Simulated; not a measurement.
Run report: HBr, geometry relaxation

System: HBr.
Method: RKS PBE0-D4/def2-TZVP.

Figures and captions count atoms from 1; the log counts them from 0 in places.

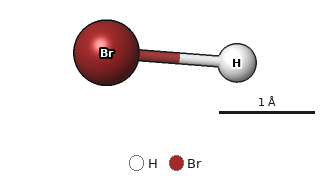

**Figure 1.** The input geometry (ball-and-stick view, seen at a tilt).

**Results in brief**

```csv
quantity,value
outcome,converged
total energy,−70054.5783 eV
mean-field energy,−70054.5728 eV
dispersion energy,−0.0055 eV
SCF solution under orbital rotations,stable
largest force (length of the vector) at the end,0.005 eV/Å
dipole moment,0.95 D
hardware,"8 threads of Arm Neoverse V1, 23 GiB of memory available, shared host"
peak memory,0.46 GiB
```

**The input**
```yaml
crystal:
  periodic: [false, false, false]
  atoms:
    - {symbol: H, position_ang: [2.131140, 1.089461, 0.150216]}
    - {symbol: Br, position_ang: [2.234921, 1.783866, -1.085893]}
basis:
  gaussian: {orbitals: def2-TZVP}
hamiltonian: {xc: pbe0, dispersion: d4}
relax: {f_tol: 0.005, max_steps: 200}
```

Command:
```bash
dft run in.yaml --threads 8 --pin off --events-out ev --progress --plain --max-ram 19148MiB
```

**Log**
```
Functional definition: PBE0
  name "PBE0"
  cite "Adamo & Barone, J. Chem. Phys. 110, 6158 (1999) doi:10.1063/1.478522"
  cite "Perdew, Burke & Ernzerhof, Phys. Rev. Lett. 77, 3865 (1996) doi:10.1103/PhysRevLett.77.3865"
  parent pbe
  parameter a = 0.25
  parameter kappa = 0.804
  parameter beta = 0.06672455060314922
  exchange = (1 - a)*pbe_x(kappa = kappa, mu = beta*pi^2/3) + a*exact_x
  correlation = pbe_c(beta = beta)
457 factors; their error is unknown
mean field evaluation 1: about -70054.0304 eV, gradient 6.5e0 eV
mean field evaluation 2: about -70054.0963 eV, gradient 3.5e0 eV
mean field evaluation 4: about -70054.1324 eV, gradient 7.0e-2 eV
mean field evaluation 8: about -70054.5728 eV, gradient 8.0e-3 eV
mean field -70054.57276754 eV, -2574.4580645123 hartree, gradient 2.1e-5 eV, S^2 0.000000; 0 other end points of the search recorded, 0 dependent functions left out
the calculation of the forces begins
reference -70054.57278482 eV, -2574.4580651472 hartree; 18, 18 occupied and 36, 36 virtual orbitals, 457 factors
relax step   1: F+E_penalty+E_count = -70054.57828721 eV  Δ(F+E_penalty+E_count) = +0.000e0 eV  max|allowed force component| = 2.366e-2 eV/Å  Δτ_max = 0.0000 Å  (23 SCF iters, accepted)
these checks for a lower state are left out or cut short: starts, cluster_reference, orbital_swaps, neighbouring_geometries, increment
457 factors; their error is unknown
mean field evaluation 16: about -70054.1322 eV, gradient 1.2e-4 eV
mean field -70054.57278163 eV, -2574.4580650299 hartree, gradient 9.1e-6 eV, S^2 0.000000; 0 other end points of the search recorded, 0 dependent functions left out
the calculation of the forces begins
reference -70054.57279890 eV, -2574.4580656648 hartree; 18, 18 occupied and 36, 36 virtual orbitals, 457 factors
relax step   2: F+E_penalty+E_count = -70054.57830101 eV  Δ(F+E_penalty+E_count) = -1.380e-5 eV  max|allowed force component| = 4.297e-3 eV/Å  Δτ_max = 0.0004 Å  (29 SCF iters, accepted)
457 factors; their error is unknown
mean field evaluation 32: about -70054.1305 eV, gradient 1.6e0 eV
mean field -70054.57278163 eV, -2574.4580650299 hartree, gradient 9.1e-6 eV, S^2 0.000000; 1 other end points of the search recorded, 0 dependent functions left out
the calculation of the forces begins
reference -70054.57279890 eV, -2574.4580656648 hartree; 18, 18 occupied and 36, 36 virtual orbitals, 457 factors
Total energy: -70054.57831829 eV, -2574.4582684983 hartree
Atom 0 at     2.131171     1.089671     0.149843 Å, force     0.000361     0.002414    -0.004297 eV/Å
Atom 1 at     2.234890     1.783656    -1.085520 Å, force    -0.000361    -0.002414     0.004297 eV/Å
Dipole moment:    -0.014481    -0.096893     0.172480 e Å
```

**Trajectory as extended XYZ (Å, eV, eV/Å), 2 frames, from step=1 to step=2**
```
2
Properties=species:S:1:pos:R:3:forces:R:3 step=1 energy=-70054.57829
H     2.1311    1.0895    0.1502    0.0020   0.0133  -0.0237
Br    2.2349    1.7839   -1.0859   -0.0020  -0.0133   0.0237
2
Properties=species:S:1:pos:R:3:forces:R:3 step=2 energy=-70054.57830
H     2.1312    1.0897    0.1498    0.0004   0.0024  -0.0043
Br    2.2349    1.7837   -1.0855   -0.0004  -0.0024   0.0043
```

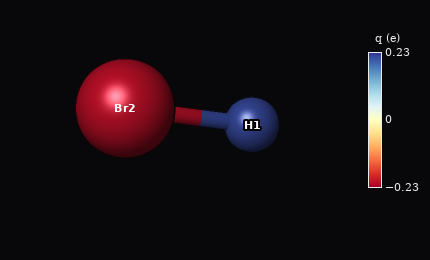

**Figure 2.** Mulliken charges, as the colour of each atom (ball-and-stick view, seen at a tilt; atoms are numbered from 1 in the order of the input; Mulliken charges depend strongly on the basis). By element: H +0.22 and Br −0.22 e.

Timing: the PBE0-D4/def2-TZVP relaxation behind this (2 atoms in its input) took 0.5 s on 8 threads of Arm Neoverse V1. The machine was shared, and the program was a development build.
